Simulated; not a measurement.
# Geometry relaxation, with input and output: TiGa$_{3}$H$_{2}$ (part 1 of 2)

- system: TiGa$_{3}$H$_{2}$ (I4/mmm, 6 atoms in the cell)
- method: DFT r2SCAN, scalar-relativistic, plane waves, PAW, no spin polarisation

The structure derives from an entry of the Crystallography Open Database. It belongs to a series of runs on one base structure; here: 2 H put on empty site 1 of 1 host cells, relaxed.

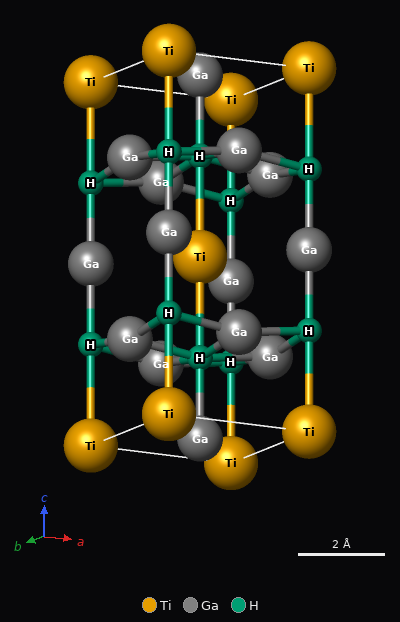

*The starting structure (ball-and-stick view of the cell 2 times as large as that of the calculation, set on its symmetry axes, seen at an oblique angle).*

Near neighbours in the crystal (not all of them lie inside the picture): Ti has 2 H at 2.43 Å; Ga has 2 H at 1.94 Å; Ga has 4 H at 1.90 Å; H has 5 Ga at 1.90 to 1.94 Å and 1 Ti at 2.43 Å.

Summary:

- outcome: converged
- space group (tolerance 0.01 Å): I4/mmm (139)
- electrons treated: 53
- free energy: −13906.5926 eV
- Fermi energy: 12.452 eV
- gap on the k-point mesh: none (metallic)
- pressure: 0.05 GPa
- final volume: 69.86 Å³
- largest force (length of the vector) at the end: 0.002 eV/Å
- final cell: a = 5.077 Å, b = 5.077 Å, c = 5.077 Å, α = 132.48°, β = 132.48°, γ = 69.48°
- hardware: 2 threads of Arm Neoverse V1, 24 GiB of memory available, shared host
- wall time: 90 s (CPU time 3 min)
- peak memory: 0.75 GiB

The input:
```yaml
crystal:
  lattice:
    - [-1.8803759351, 1.8803759351, 4.3679577326]
    - [1.8803759351, -1.8803759351, 4.3679577326]
    - [1.8803759351, 1.8803759351, -4.3679577326]
  atoms:
    - { symbol: Ti, position: [0.0, 1.0, 1.0] }
    - { symbol: Ga, position: [0.5, 0.5, 1.0] }
    - { symbol: Ga, position: [0.75, 0.25, 0.5] }
    - { symbol: Ga, position: [0.25, 0.75, 0.5] }
    - { symbol: H, position: [0.7222222222, 0.7222222222, 0.0] }
    - { symbol: H, position: [0.2777777778, 0.2777777778, 0.0] }
basis:
  ecutwfc: 500
kpoints:
  mp_grid: { grid: [8, 8, 8] }
hamiltonian:
  xc: r2scan
scf:
  occupations: { method: gaussian, width: 0.1 }
output:
  forces: true
  stress: true
  eigenvalues: true
relax:
  adjacent_minimum: "off"
  f_tol: 0.0325
  max_steps: 70
  cell: { stress_tol: 0.24 }
```

Launch command:
```bash
dft run input.yaml --threads 2 --pin off --max-ram 5120MiB --backend cpu --events-out ev --progress --plain --runs-dir out
```

The program's output:
```
Engine: dft, aarch64-unknown-linux-gnu
Pseudopotentials: kind: paw
Pseudopotential: Ti, paw, valence charge 12, recommended cutoff 500 eV (meta_gga), Ti.paw
Pseudopotential: Ga, paw, valence charge 13, recommended cutoff 500 eV (meta_gga), Ga.paw
Pseudopotential: H, paw, valence charge 1, recommended cutoff 500 eV (meta_gga), H.paw
Functional definition: r2SCAN
  parameter k0 = 0.174
  parameter k1 = 0.065
  parameter a1 = 4.9479
  exchange = r2scan_x(k0 = k0, k1 = k1, a1 = a1)
  correlation = r2scan_c
Crystal: 6 atoms, lattice volume = 61.777 Å³
Basis set: ecut = 500 eV, 1603 PW (Γ), exchange–correlation on 160×160×160 points (64 copies of the dense FFT grid, shifted against one another)
Bands: 33, of which v1, the nominal top of the filled ones, is band 27 counted from 1 (26 counted from 0)
Symmetry: 16 space group operations
Space group: I4/mmm (ITA 139), of the structure as read, at distance tolerance 4.0e-5 Å
k-points: 59 of 512
Non-local potential: Ti, projectors of the file, l = 0: 3, l = 1: 2, l = 2: 3, l = 3: 1
Non-local potential: Ga, projectors of the file, l = 0: 2, l = 1: 2, l = 2: 3, l = 3: 1
Non-local potential: H, projectors of the file, l = 0: 2, l = 1: 1
PAW form: soft (Blöchl's): semilocal exchange-correlation on the pseudo side does not see the compensation charge
PAW frozen core: Ti, regenerated for the run's functional (the file was generated under x = pbe(κ = 0.804, μ = 0.2195149727645171), c = pbe(β = 0.06672455060314922))
PAW frozen core: Ga, regenerated for the run's functional (the file was generated under x = pbe(κ = 0.804, μ = 0.2195149727645171), c = pbe(β = 0.06672455060314922))
PAW one-centre angular grid: Ti, 590 points (default); XC on 160 Gauss nodes
PAW one-centre angular grid: Ga, 590 points (default); XC on 160 Gauss nodes
PAW one-centre angular grid: H, 302 points (default); XC on 160 Gauss nodes
Initial density: superposition of atomic densities (neutral atoms: chi_scale 0, normalization atom), corrected by the library's trained network
Initial wavefunctions: pseudopotential atomic-orbital guess
Functional: x = r2scan, c = r2scan; τ floored in thin density (d = 2e-4 eV/Å³)
SCF iter   1: F=—  HF=-13904.758649 eV  |F-HF|=—  |Δ(HF+E_count)|=         —  Δρ=1.68e-2  dr2=2.04e-1  dr2_τ=3.17e-2  ethr=1.77e-3  ⟨swp⟩=5.1  Hψ=8285  notcnv=0
preconditioner: auto → Kerker (q_TF=auto, 2.659 Å⁻¹)  [metal: Δε(μ)=0.020 eV  Ē_g=15.091 eV  σ=0.100 eV  W_gap=0.11  n_scr=14 (ndim 8)  ℏωp=31.7 eV  f_vac=0.000  D(μ)=2.99/eV (n_scr^D=32)]
SCF iter   2: F=—  HF=-13904.818581 eV  |F-HF|=—  |Δ(HF+E_count)|=   5.99e-2  Δρ=7.56e-3  dr2=2.68e-2  dr2_τ=4.95e-3  ethr=3.85e-4  ⟨swp⟩=2.0  Hψ=4194  notcnv=0  defer=72
SCF iter   3: F=—  HF=-13904.817725 eV  |F-HF|=—  |Δ(HF+E_count)|=   8.55e-4  Δρ=4.42e-3  dr2=5.35e-3  dr2_τ=1.63e-4  ethr=5.06e-5  ⟨swp⟩=3.0  Hψ=3681  notcnv=0  defer=72
SCF iter   4: F=—  HF=-13904.819199 eV  |F-HF|=—  |Δ(HF+E_count)|=   1.47e-3  Δρ=4.96e-4  dr2=8.59e-5  dr2_τ=1.24e-5  ethr=1.01e-5  ⟨swp⟩=2.0  Hψ=2335  notcnv=0  defer=72
SCF iter   5: F=—  HF=-13904.819229 eV  |F-HF|=—  |Δ(HF+E_count)|=   3.04e-5  Δρ=3.11e-4  dr2=4.31e-5  dr2_τ=2.14e-6  ethr=1.62e-7  ⟨swp⟩=2.0  Hψ=3466  notcnv=0  defer=72
SCF iter   6: F=—  HF=-13904.819239 eV  |F-HF|=—  |Δ(HF+E_count)|=   9.70e-6  Δρ=1.38e-4  dr2=1.24e-5  dr2_τ=2.46e-7  ethr=8.13e-8  ⟨swp⟩=2.2  Hψ=3197  notcnv=0  defer=72
SCF iter   7: F=—  HF=-13904.819245 eV  |F-HF|=—  |Δ(HF+E_count)|=   6.17e-6  Δρ=3.50e-5  dr2=9.27e-7  dr2_τ=1.24e-8  ethr=2.35e-8  ⟨swp⟩=2.0  Hψ=2312  notcnv=0  defer=72
SCF iter   8: F=-13904.819246 eV  HF=-13904.819246 eV  |F-HF|=6.09e-8  |Δ(HF+E_count)|=   4.38e-7  Δρ=9.74e-6  dr2=4.62e-8  dr2_τ=4.72e-10  ethr=1.89e-10  ⟨swp⟩=7.2  Hψ=8924  notcnv=0
SCF 1 converged in 8 iterations: F = -13904.819246 eV  dr2 = 4.62e-8
  greatest PAW one-centre occupation: 1.002 electrons in one spin orbital (limit 2), on the Ti atom at site 0 (counted from 0), in its partial waves of l = 1
relax step   1: F+E_penalty+E_count = -13904.81924566 eV  Δ(F+E_penalty+E_count) = +0.000e0 eV  max|allowed force component| = 1.342e0 eV/Å  Δτ_max = 0.0000 Å  P = +17.068 GPa  Ω = 61.777 Å³  (8 SCF iters, dr2 threshold 1.00e-7 eV, accepted)
Crystal: 6 atoms, lattice volume = 67.373 Å³
Basis set: ecut = 500 eV, 1719 PW (Γ), exchange–correlation on 160×160×160 points (64 copies of the dense FFT grid, shifted against one another)
Initial density: handed on by an earlier stage of this run
Initial wavefunctions: those handed on with the density
iter 1 solved again at ethr=2.67e-4 eV; its pass at ethr=3.10e-3 eV (dr2=1.41e-1 eV) is discarded
SCF iter   1: F=—  HF=-13905.616349 eV  |F-HF|=—  |Δ(HF+E_count)|=         —  Δρ=1.41e-2  dr2=1.41e-1  dr2_τ=1.30e-1  ethr=2.67e-4  ⟨swp⟩=1.2  Hψ=11214  notcnv=0
preconditioner: auto → Kerker (q_TF=auto, 2.621 Å⁻¹)  [metal: Δε(μ)=0.043 eV  Ē_g=14.696 eV  σ=0.100 eV  W_gap=0.24  n_scr=14 (ndim 8)  ℏωp=30.3 eV  f_vac=0.000  D(μ)=3.35/eV (n_scr^D=32)]
SCF iter   2: F=—  HF=-13905.907745 eV  |F-HF|=—  |Δ(HF+E_count)|=   2.91e-1  Δρ=8.17e-3  dr2=4.36e-2  dr2_τ=5.65e-4  ethr=2.66e-4  ⟨swp⟩=2.0  Hψ=2773  notcnv=0
SCF iter   3: F=—  HF=-13905.903797 eV  |F-HF|=—  |Δ(HF+E_count)|=   3.95e-3  Δρ=2.68e-3  dr2=6.54e-3  dr2_τ=1.31e-4  ethr=8.22e-5  ⟨swp⟩=2.7  Hψ=3585  notcnv=0
SCF iter   4: F=—  HF=-13905.903572 eV  |F-HF|=—  |Δ(HF+E_count)|=   2.25e-4  Δρ=1.04e-3  dr2=6.58e-4  dr2_τ=1.29e-5  ethr=1.23e-5  ⟨swp⟩=2.0  Hψ=3284  notcnv=0
SCF iter   5: F=—  HF=-13905.903425 eV  |F-HF|=—  |Δ(HF+E_count)|=   1.47e-4  Δρ=6.63e-4  dr2=2.64e-4  dr2_τ=5.83e-6  ethr=1.24e-6  ⟨swp⟩=2.0  Hψ=3229  notcnv=0
SCF iter   6: F=—  HF=-13905.903523 eV  |F-HF|=—  |Δ(HF+E_count)|=   9.78e-5  Δρ=1.79e-4  dr2=2.03e-5  dr2_τ=2.35e-7  ethr=4.99e-7  ⟨swp⟩=2.1  Hψ=2524  notcnv=0
SCF iter   7: F=—  HF=-13905.903533 eV  |F-HF|=—  |Δ(HF+E_count)|=   1.04e-5  Δρ=4.52e-5  dr2=1.07e-6  dr2_τ=3.77e-8  ethr=3.83e-8  ⟨swp⟩=2.0  Hψ=3428  notcnv=0
SCF iter   8: F=—  HF=-13905.903534 eV  |F-HF|=—  |Δ(HF+E_count)|=   1.08e-6  Δρ=3.40e-5  dr2=4.67e-7  dr2_τ=8.34e-9  ethr=1.13e-9  ⟨swp⟩=7.1  Hψ=10419  notcnv=0
SCF iter   9: F=-13905.903534 eV  HF=-13905.903534 eV  |F-HF|=1.54e-8  |Δ(HF+E_count)|=   1.76e-7  Δρ=8.79e-6  dr2=7.02e-8  dr2_τ=1.01e-9  ethr=8.82e-10  ⟨swp⟩=5.5  Hψ=7630  notcnv=0
SCF 2 converged in 9 iterations: F = -13905.903534 eV  dr2 = 7.02e-8
  greatest PAW one-centre occupation: 1.001 electrons in one spin orbital (limit 2), on the Ti atom at site 0 (counted from 0), in its partial waves of l = 1
relax step   2: F+E_penalty+E_count = -13905.90353402 eV  Δ(F+E_penalty+E_count) = -1.084e0 eV  max|allowed force component| = 1.238e0 eV/Å  Δτ_max = 0.1979 Å  P = +3.393 GPa  Ω = 67.373 Å³  energy of the carried Pulay correction = -3.456e-3 eV  (9 SCF iters, dr2 threshold 6.00e-7 eV, accepted)
Crystal: 6 atoms, lattice volume = 68.067 Å³
Basis set: ecut = 500 eV, 1751 PW (Γ), exchange–correlation on 160×160×160 points (64 copies of the dense FFT grid, shifted against one another)
iter 1 solved again at ethr=2.98e-4 eV; its pass at ethr=3.10e-3 eV (dr2=1.58e-1 eV) is discarded
SCF iter   1: F=—  HF=-13906.483266 eV  |F-HF|=—  |Δ(HF+E_count)|=         —  Δρ=1.44e-2  dr2=1.59e-1  dr2_τ=4.18e-2  ethr=2.98e-4  ⟨swp⟩=1.8  Hψ=12094  notcnv=0
preconditioner: auto → Kerker (q_TF=auto, 2.617 Å⁻¹)  [metal: Δε(μ)=0.074 eV  Ē_g=14.510 eV  σ=0.100 eV  W_gap=0.40  n_scr=14 (ndim 8)  ℏωp=30.2 eV  f_vac=0.000  D(μ)=1.71/eV (n_scr^D=10)]
SCF iter   2: F=—  HF=-13906.501750 eV  |F-HF|=—  |Δ(HF+E_count)|=   1.85e-2  Δρ=8.65e-3  dr2=5.31e-2  dr2_τ=1.16e-3  ethr=2.98e-4  ⟨swp⟩=2.6  Hψ=3561  notcnv=0
SCF iter   3: F=—  HF=-13906.499843 eV  |F-HF|=—  |Δ(HF+E_count)|=   1.91e-3  Δρ=6.33e-3  dr2=4.69e-2  dr2_τ=2.00e-3  ethr=1.00e-4  ⟨swp⟩=2.0  Hψ=3785  notcnv=0
SCF iter   4: F=—  HF=-13906.493151 eV  |F-HF|=—  |Δ(HF+E_count)|=   6.69e-3  Δρ=1.38e-3  dr2=1.58e-3  dr2_τ=4.05e-5  ethr=8.85e-5  ⟨swp⟩=2.0  Hψ=2472  notcnv=0  defer=2
SCF iter   5: F=—  HF=-13906.493528 eV  |F-HF|=—  |Δ(HF+E_count)|=   3.77e-4  Δρ=6.36e-4  dr2=2.13e-4  dr2_τ=1.25e-5  ethr=2.99e-6  ⟨swp⟩=2.0  Hψ=3604  notcnv=0  defer=2
SCF iter   6: F=—  HF=-13906.493551 eV  |F-HF|=—  |Δ(HF+E_count)|=   2.33e-5  Δρ=1.69e-4  dr2=1.44e-5  dr2_τ=5.29e-7  ethr=4.01e-7  ⟨swp⟩=2.0  Hψ=3295  notcnv=0  defer=2
SCF iter   7: F=—  HF=-13906.493552 eV  |F-HF|=—  |Δ(HF+E_count)|=   7.28e-7  Δρ=1.20e-4  dr2=1.34e-5  dr2_τ=5.49e-7  ethr=2.72e-8  ⟨swp⟩=3.1  Hψ=3706  notcnv=0  defer=2
SCF iter   8: F=—  HF=-13906.493552 eV  |F-HF|=—  |Δ(HF+E_count)|=   5.18e-7  Δρ=3.87e-5  dr2=7.72e-7  dr2_τ=1.69e-8  ethr=2.52e-8  ⟨swp⟩=2.7  Hψ=3281  notcnv=0  defer=2
SCF iter   9: F=-13906.493552 eV  HF=-13906.493552 eV  |F-HF|=6.94e-8  |Δ(HF+E_count)|=   7.99e-7  Δρ=1.01e-5  dr2=4.15e-8  dr2_τ=1.52e-9  ethr=1.13e-9  ⟨swp⟩=8.8  Hψ=10666  notcnv=0
SCF 3 converged in 9 iterations: F = -13906.493552 eV  dr2 = 4.15e-8
relax step   3: F+E_penalty+E_count = -13906.49355224 eV  Δ(F+E_penalty+E_count) = -5.900e-1 eV  max|allowed force component| = 6.230e-1 eV/Å  Δτ_max = 0.1951 Å  P = +1.763 GPa  Ω = 68.067 Å³  energy of the carried Pulay correction = -3.864e-3 eV  (9 SCF iters, dr2 threshold 6.00e-7 eV, accepted)
Crystal: 6 atoms, lattice volume = 70.135 Å³
Basis set: ecut = 500 eV, 1807 PW (Γ), exchange–correlation on 160×160×160 points (64 copies of the dense FFT grid, shifted against one another)
iter 1 solved again at ethr=4.34e-5 eV; its pass at ethr=3.10e-3 eV (dr2=2.30e-2 eV) is discarded
SCF iter   1: F=—  HF=-13906.546997 eV  |F-HF|=—  |Δ(HF+E_count)|=         —  Δρ=6.16e-3  dr2=2.34e-2  dr2_τ=1.52e-2  ethr=4.34e-5  ⟨swp⟩=1.6  Hψ=11729  notcnv=0
preconditioner: auto → Kerker (q_TF=auto, 2.604 Å⁻¹)  [metal: Δε(μ)=0.008 eV  Ē_g=14.457 eV  σ=0.100 eV  W_gap=0.05  n_scr=14 (ndim 8)  ℏωp=29.7 eV  f_vac=0.000  D(μ)=2.47/eV (n_scr^D=14)]
SCF iter   2: F=—  HF=-13906.581222 eV  |F-HF|=—  |Δ(HF+E_count)|=   3.42e-2  Δρ=3.86e-3  dr2=1.01e-2  dr2_τ=1.97e-4  ethr=4.34e-5  ⟨swp⟩=2.0  Hψ=2658  notcnv=0
SCF iter   3: F=—  HF=-13906.581337 eV  |F-HF|=—  |Δ(HF+E_count)|=   1.16e-4  Δρ=2.52e-3  dr2=6.18e-3  dr2_τ=2.73e-4  ethr=1.90e-5  ⟨swp⟩=2.1  Hψ=3068  notcnv=0
SCF iter   4: F=—  HF=-13906.580835 eV  |F-HF|=—  |Δ(HF+E_count)|=   5.02e-4  Δρ=5.28e-4  dr2=2.35e-4  dr2_τ=6.04e-6  ethr=1.17e-5  ⟨swp⟩=1.9  Hψ=2320  notcnv=0
SCF iter   5: F=—  HF=-13906.580902 eV  |F-HF|=—  |Δ(HF+E_count)|=   6.67e-5  Δρ=3.02e-4  dr2=3.75e-5  dr2_τ=1.03e-6  ethr=4.43e-7  ⟨swp⟩=3.1  Hψ=4597  notcnv=0
SCF iter   6: F=—  HF=-13906.580881 eV  |F-HF|=—  |Δ(HF+E_count)|=   2.12e-5  Δρ=1.44e-4  dr2=6.91e-6  dr2_τ=3.44e-7  ethr=7.08e-8  ⟨swp⟩=3.5  Hψ=4240  notcnv=0
SCF iter   7: F=—  HF=-13906.580891 eV  |F-HF|=—  |Δ(HF+E_count)|=   1.05e-5  Δρ=3.64e-5  dr2=6.57e-7  dr2_τ=1.82e-8  ethr=1.30e-8  ⟨swp⟩=2.0  Hψ=3418  notcnv=0
SCF iter   8: F=-13906.580892 eV  HF=-13906.580892 eV  |F-HF|=7.82e-8  |Δ(HF+E_count)|=   5.82e-7  Δρ=9.11e-6  dr2=4.30e-8  dr2_τ=7.75e-10  ethr=1.13e-9  ⟨swp⟩=8.2  Hψ=10864  notcnv=0
SCF 4 converged in 8 iterations: F = -13906.580892 eV  dr2 = 4.30e-8
relax step   4: F+E_penalty+E_count = -13906.58089205 eV  Δ(F+E_penalty+E_count) = -8.734e-2 eV  max|allowed force component| = 1.510e-1 eV/Å  Δτ_max = 0.0792 Å  P = -0.524 GPa  Ω = 70.135 Å³  energy of the carried Pulay correction = -5.054e-3 eV  (8 SCF iters, dr2 threshold 6.00e-7 eV, accepted)
Crystal: 6 atoms, lattice volume = 69.917 Å³
Basis set: ecut = 500 eV, 1791 PW (Γ), exchange–correlation on 160×160×160 points (64 copies of the dense FFT grid, shifted against one another)
iter 1 solved again at ethr=1.39e-5 eV; its pass at ethr=3.10e-3 eV (dr2=7.35e-3 eV) is discarded
SCF iter   1: F=—  HF=-13906.584756 eV  |F-HF|=—  |Δ(HF+E_count)|=         —  Δρ=2.47e-3  dr2=7.27e-3  dr2_τ=6.15e-4  ethr=1.39e-5  ⟨swp⟩=2.0  Hψ=9345  notcnv=0
preconditioner: auto → Kerker (q_TF=auto, 2.605 Å⁻¹)  [metal: Δε(μ)=0.024 eV  Ē_g=14.419 eV  σ=0.100 eV  W_gap=0.14  n_scr=14 (ndim 8)  ℏωp=29.8 eV  f_vac=0.000  D(μ)=2.53/eV (n_scr^D=14)]
SCF iter   2: F=—  HF=-13906.584642 eV  |F-HF|=—  |Δ(HF+E_count)|=   1.14e-4  Δρ=1.49e-3  dr2=1.20e-3  dr2_τ=1.41e-4  ethr=1.37e-5  ⟨swp⟩=1.9  Hψ=2158  notcnv=0
SCF iter   3: F=—  HF=-13906.584666 eV  |F-HF|=—  |Δ(HF+E_count)|=   2.35e-5  Δρ=8.27e-4  dr2=4.96e-4  dr2_τ=4.56e-6  ethr=2.27e-6  ⟨swp⟩=1.9  Hψ=2107  notcnv=0
SCF iter   4: F=—  HF=-13906.584639 eV  |F-HF|=—  |Δ(HF+E_count)|=   2.65e-5  Δρ=3.54e-4  dr2=9.94e-5  dr2_τ=6.17e-7  ethr=9.36e-7  ⟨swp⟩=2.1  Hψ=2340  notcnv=0
SCF iter   5: F=—  HF=-13906.584642 eV  |F-HF|=—  |Δ(HF+E_count)|=   3.25e-6  Δρ=1.06e-4  dr2=8.16e-6  dr2_τ=3.12e-7  ethr=1.88e-7  ⟨swp⟩=2.1  Hψ=3479  notcnv=0
SCF iter   6: F=—  HF=-13906.584644 eV  |F-HF|=—  |Δ(HF+E_count)|=   1.15e-6  Δρ=3.74e-5  dr2=1.19e-6  dr2_τ=6.29e-8  ethr=1.54e-8  ⟨swp⟩=2.9  Hψ=3545  notcnv=0
SCF iter   7: F=-13906.584644 eV  HF=-13906.584644 eV  |F-HF|=7.49e-9  |Δ(HF+E_count)|=   1.03e-8  Δρ=8.40e-6  dr2=4.45e-8  dr2_τ=8.58e-10  ethr=1.13e-9  ⟨swp⟩=7.1  Hψ=10374  notcnv=0
SCF 5 converged in 7 iterations: F = -13906.584644 eV  dr2 = 4.45e-8
relax step   5: F+E_penalty+E_count = -13906.58464357 eV  Δ(F+E_penalty+E_count) = -3.752e-3 eV  max|allowed force component| = 1.165e-2 eV/Å  Δτ_max = 0.0284 Å  P = -0.083 GPa  Ω = 69.917 Å³  energy of the carried Pulay correction = -4.930e-3 eV  (7 SCF iters, dr2 threshold 6.00e-7 eV, accepted)
Crystal: 6 atoms, lattice volume = 69.860 Å³
iter 1 solved again at ethr=2.30e-7 eV; its pass at ethr=3.10e-3 eV (dr2=1.22e-4 eV) is discarded
```
